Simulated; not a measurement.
# B2H (quartet): one geometry, many settings at distance B1–H3 = 2.629 Å

What do other methods and options give for B2H (quartet) at this geometry, and how long do they take?

The runs use an electronic-structure code, Gaussian basis; the settings change from run to run.

24 further runs of the same task are left out: 2 for a known fault of the program, 17 that didn't finish, 5 set aside as unsound or not needed.

### Step 1. The geometry

The geometry derives from a PBE0/def2-TZVP stationary point (not a proven minimum). One bond is set to the value named and the two fragments are kept rigid.

3 atoms, charge 0, spin multiplicity 4.

Atoms are counted from 1 here; the program's logs count them from 0.

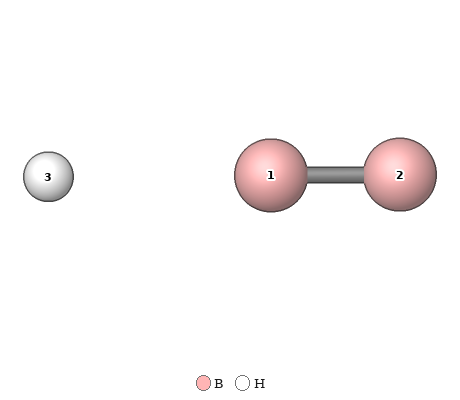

The geometry (boron pink, hydrogen white); atoms are numbered from 1 in the order of the file.

### Step 2. CASCI(5,5)/cc-pVDZ

Input file in.yaml:

```yaml
crystal:
  periodic: [false, false, false]
  atoms:
    - {symbol: B, position_ang: [0.000000, 0.000000, -0.369524]}
    - {symbol: B, position_ang: [0.000000, 0.000000, -1.889951]}
    - {symbol: H, position_ang: [0.000000, 0.000000, 2.259476]}
basis:
  gaussian: {orbitals: cc-pVDZ}
magnetization: {spin_polarized: false, initial_magnetization: 3}
correlation: {active_space: {window: {electrons: 5, orbitals: 5}, fixed_orbitals: true}}
scf: {lower_state_search: light}
output: {forces: true}
```

Command:

```sh
dft run in.yaml --threads 1 --pin off --events-out ev --progress --plain --max-ram 2393MiB
```

Standard output:

```text
Functional definition: HF
  name "HF"
  cite "Fock, Z. Phys. 61, 126 (1930) doi:10.1007/BF01340294"
  parent pbe
  exchange = exact_x
  correlation = 0
308 factors; integrals over basis functions are off by at most 1.3e-3 eV
mean field evaluation 1: about -1348.1017 eV, gradient 7.1e0 eV
mean field evaluation 2: about -1348.1052 eV, gradient 7.1e0 eV
mean field evaluation 4: about -1348.9974 eV, gradient 1.5e0 eV
mean field evaluation 8: about -1349.0293 eV, gradient 8.3e-2 eV
mean field evaluation 16: about -1349.2171 eV, gradient 5.5e-2 eV
mean field evaluation 32: about -1349.2987 eV, gradient 5.1e-2 eV
mean field evaluation 64: about -1347.0137 eV, gradient 1.3e1 eV
mean field evaluation 96: about -1349.2164 eV, gradient 3.3e-4 eV
mean field evaluation 128: about -1349.0289 eV, gradient 1.8e0 eV
mean field evaluation 160: about -1349.1030 eV, gradient 2.1e-6 eV
mean field evaluation 192: about -1348.7473 eV, gradient 1.3e-4 eV
mean field -1349.29878201 eV, -49.5858156512 hartree, gradient 1.2e-6 eV, S^2 3.750000; 16 other end points of the search recorded, 0 dependent functions left out
reference -1349.29878201 eV, -49.5858156512 hartree; 7, 4 occupied and 26, 29 virtual orbitals, 308 factors
state -1351.18055362 eV, -49.6549694826 hartree
the calculation of the forces begins
Total energy: -1351.18055362 eV, -49.6549694826 hartree
Atom 0 at     0.000000     0.000000    -0.369524 Å, force    -0.000000    -0.000000     0.901823 eV/Å
Atom 1 at     0.000000     0.000000    -1.889951 Å, force     0.000000     0.000000     0.218968 eV/Å
Atom 2 at     0.000000     0.000000     2.259476 Å, force     0.000000     0.000000    -1.120791 eV/Å
Dipole moment:     0.000000     0.000000     0.055658 e Å
```

It took 2 s on 1 thread of Intel Xeon at 2.50GHz, shared host.

From the report: 11 determinants; active occupations 1.58, 1.00, 1.00, 1.00, 0.42.

### Step 3. NEVPT4(SD)(3,6)/6-31G

Input file in.yaml:

```yaml
crystal:
  periodic: [false, false, false]
  atoms:
    - {symbol: B, position_ang: [0.000000, 0.000000, -0.369524]}
    - {symbol: B, position_ang: [0.000000, 0.000000, -1.889951]}
    - {symbol: H, position_ang: [0.000000, 0.000000, 2.259476]}
basis:
  gaussian: {orbitals: 6-31G}
magnetization: {spin_polarized: false, initial_magnetization: 3}
correlation: {method: fic_nevpt4_sd, electrons: valence, active_space: {window: {electrons: 3, orbitals: 6}}}
```

The command is unchanged.

Standard output, cut to the lines that bear on the results:

```text
Functional definition: HF
  name "HF"
  cite "Fock, Z. Phys. 61, 126 (1930) doi:10.1007/BF01340294"
  parent pbe
[...]
284 factors; integrals over basis functions are off by at most 1.5e-4 eV
[...]
mean field -1348.69389257 eV, -49.5635863743 hartree, gradient 3.6e-6 eV, S^2 3.750000; 18 other end points of the search recorded, 0 dependent functions left out
reference -1348.69389257 eV, -49.5635863743 hartree; 7, 4 occupied and 13, 16 virtual orbitals, 284 factors
state -1349.15961564 eV, -49.5807013814 hartree
state -1349.15961564 eV, -49.5807013814 hartree; corrected -1352.03232643 eV, -49.6862715558 hartree
state -1348.68396297 eV, -49.5632214685 hartree
state -1348.68396297 eV, -49.5632214685 hartree; corrected -1351.98166996 eV, -49.6844099651 hartree
state -1349.15961564 eV, -49.5807013814 hartree; corrected -1352.03232643 eV, -49.6862715558 hartree
Total energy: -1352.03232643 eV, -49.6862715558 hartree
```

Run time: 4.4 s. Hardware: 1 thread of Intel Xeon at 2.50GHz, shared host.

From the report: 8 determinants; active occupations 0.99, 0.98, 0.98, 0.02, 0.02, 0.01.

### Step 4. MP2 on ROHF/def2-SVPD

Input file in.yaml:

```yaml
crystal:
  periodic: [false, false, false]
  atoms:
    - {symbol: B, position_ang: [0.000000, 0.000000, -0.369524]}
    - {symbol: B, position_ang: [0.000000, 0.000000, -1.889951]}
    - {symbol: H, position_ang: [0.000000, 0.000000, 2.259476]}
basis:
  gaussian: {orbitals: def2-SVPD, point_charges: [{charge: 0.50, position_ang: [4.461, -0.532, 0.755]}]}
magnetization: {spin_polarized: false, initial_magnetization: 3}
correlation: {method: mp2, electrons: outside_noble_gas}
scf: {lower_state_search: full}
output: {forces: true}
```

Same command.

Standard output, cut to the lines that bear on the results:

```text
Functional definition: HF
  name "HF"
  cite "Fock, Z. Phys. 61, 126 (1930) doi:10.1007/BF01340294"
  parent pbe
[...]
477 factors; integrals over basis functions are off by at most 1.3e-3 eV
[...]
mean field -1348.14020090 eV, -49.5432385807 hartree, gradient 1.8e-6 eV, S^2 3.750000; 26 other end points of the search recorded, 0 dependent functions left out
unrestricted determinant -1349.71447268 eV, -49.6010920018 hartree, S^2 4.5764
2 core orbitals not correlated: weight in the atoms' cores, before any rotation towards them, 1.000 or more for the frozen orbitals, at most 0.000 for the correlated occupied ones
reference -1348.14020090 eV, -49.5432385807 hartree; 5, 2 occupied and 41, 44 virtual orbitals, 477 factors
second order -3.54461330 eV of doubles, -0.02947910 eV of singles
[...]
Total energy: -1351.71429330 eV, -49.6745840538 hartree
Atom 0 at     0.000000     0.000000    -0.369524 Å, force     0.009360    -0.001116     3.361252 eV/Å
Atom 1 at     0.000000     0.000000    -1.889951 Å, force    -0.002613     0.000312    -1.070421 eV/Å
Atom 2 at     0.000000     0.000000     2.259476 Å, force     0.016411    -0.001957    -2.295556 eV/Å
Dipole moment:    -0.100183     0.011947    -0.119009 e Å
```

It took 7 s on 1 thread of Intel Xeon at 2.50GHz, shared host.

### Step 5. CCSDT(Q) on ROHF/6-31G

Input file in.yaml:

```yaml
crystal:
  periodic: [false, false, false]
  atoms:
    - {symbol: B, position_ang: [0.000000, 0.000000, -0.369524]}
    - {symbol: B, position_ang: [0.000000, 0.000000, -1.889951]}
    - {symbol: H, position_ang: [0.000000, 0.000000, 2.259476]}
basis:
  gaussian: {orbitals: 6-31G}
magnetization: {spin_polarized: false, initial_magnetization: 3}
correlation: {method: ccsdt_q, electrons: all, diis_vectors: 12}
output: {forces: true}
```

Same command.

Standard output, cut to the lines that bear on the results:

```text
Functional definition: HF
  name "HF"
  cite "Fock, Z. Phys. 61, 126 (1930) doi:10.1007/BF01340294"
  parent pbe
[...]
440 factors; integrals over basis functions are off by at most 1.8e-7 eV
[...]
mean field -1348.69394559 eV, -49.5635883227 hartree, gradient 3.6e-6 eV, S^2 3.750000; 23 other end points of the search recorded, 0 dependent functions left out
[...]
determinant -1348.69394559 eV, -49.5635883227 hartree, with singles and doubles -1352.93650897 eV, -49.7194996513 hartree
determinant -1348.59695755 eV, -49.5600240781 hartree, with singles and doubles -1351.14366870 eV, -49.6536139865 hartree
determinant -1348.58919699 eV, -49.5597388827 hartree, with singles and doubles -1351.29999654 eV, -49.6593589289 hartree
determinant -1348.47365159 eV, -49.5554926677 hartree, with singles and doubles -1351.16292650 eV, -49.6543216977 hartree
[...]
determinant -1348.18829117 eV, -49.5450058656 hartree, with singles and doubles -1353.02566944 eV, -49.7227762380 hartree
unrestricted determinant -1351.10041070 eV, -49.6520242843 hartree, S^2 4.6635
reference -1348.69394559 eV, -49.5635883227 hartree; 7, 4 occupied and 13, 16 virtual orbitals, 440 factors
second order -2.71707274 eV of doubles, -0.02587240 eV of singles
cycle   1  -3.21645279 eV  change   -7.8e-1 eV  update   1.4e-1
[...]
cycle  28  -4.56279905 eV  change   -4.3e-7 eV  update   8.2e-7
perturbative correction -0.01579662 eV, -0.0005805152 hartree
WARN: these amplitudes may be one of several solutions (largest doubles amplitude 0.50, level shift 1.99 eV)
[...]
Total energy: -1353.27254126 eV, -49.7318486104 hartree
Atom 0 at     0.000000     0.000000    -0.369524 Å, force    -0.000000     0.000000     2.489801 eV/Å
Atom 1 at     0.000000     0.000000    -1.889951 Å, force     0.000000    -0.000000    -1.488592 eV/Å
Atom 2 at     0.000000     0.000000     2.259476 Å, force    -0.000000     0.000000    -1.001209 eV/Å
Dipole moment:     0.000000    -0.000000    -0.038709 e Å
```

Wall time 55 s (1 thread of Intel Xeon at 2.50GHz, shared host).

From the report: correlation -4.5786 eV; T1 0.051; largest double amplitude 0.50. The report flags that the cluster equations may have other roots.

### Step 6. CISD/def2-SVPD

Edit in.yaml of step 5 so:

```diff
@@ -7,5 +7,4 @@
 basis:
-  gaussian: {orbitals: 6-31G}
+  gaussian: {orbitals: def2-SVPD}
 magnetization: {spin_polarized: false, initial_magnetization: 3}
-correlation: {method: ccsdt_q, electrons: all, diis_vectors: 12}
-output: {forces: true}
+correlation: {active_space: {ras: {orbitals: [4, 3, 41], electrons: 11, max_holes: 2, max_particles: 2}, fixed_orbitals: true}}
```

Same command.

Standard output, cut to the lines that bear on the results:

```text
Functional definition: HF
  name "HF"
  cite "Fock, Z. Phys. 61, 126 (1930) doi:10.1007/BF01340294"
  parent pbe
[...]
477 factors; integrals over basis functions are off by at most 1.3e-3 eV
[...]
mean field -1348.10073219 eV, -49.5417881325 hartree, gradient 1.3e-6 eV, S^2 3.750000; 20 other end points of the search recorded, 0 dependent functions left out
reference -1348.10073219 eV, -49.5417881325 hartree; 7, 4 occupied and 41, 44 virtual orbitals, 477 factors
state -1352.72321489 eV, -49.7116612383 hartree
Total energy: -1352.72321489 eV, -49.7116612383 hartree
```

Run time: 32 s. Hardware: 1 thread of Intel Xeon at 2.50GHz, shared host.

From the report: 94,383 determinants.

### Step 7. The runs in one table

 † marks a result that the program doubts.

```csv
level,correlated,functions,energy (eV),time
"CASCI(5,5)/cc-pVDZ",,33,-1351.1806,2 s
"NEVPT4(SD)(3,6)/6-31G",valence,20,-1352.0323,4.4 s
MP2 on ROHF/def2-SVPD (beside a point charge),outside noble gas,48,-1351.7143,7 s
CCSDT(Q) on ROHF/6-31G †,all,20,-1353.2725,55 s
CISD/def2-SVPD,all,48,-1352.7232,32 s
```

### Step 8. What came out

| quantity | value |
| --- | --- |
| runs | 5 |
| quickest | CASCI(5,5)/cc-pVDZ, 2 s |
| slowest | CCSDT(Q) on ROHF/6-31G †, 55 s |

What this shows: Total energies in different bases, with other cores or another treatment of relativity can't be set against each other. CCSDT(Q) on ROHF/6-31G † took 27 times as long as CASCI(5,5)/cc-pVDZ; the jobs differ in more than the method.
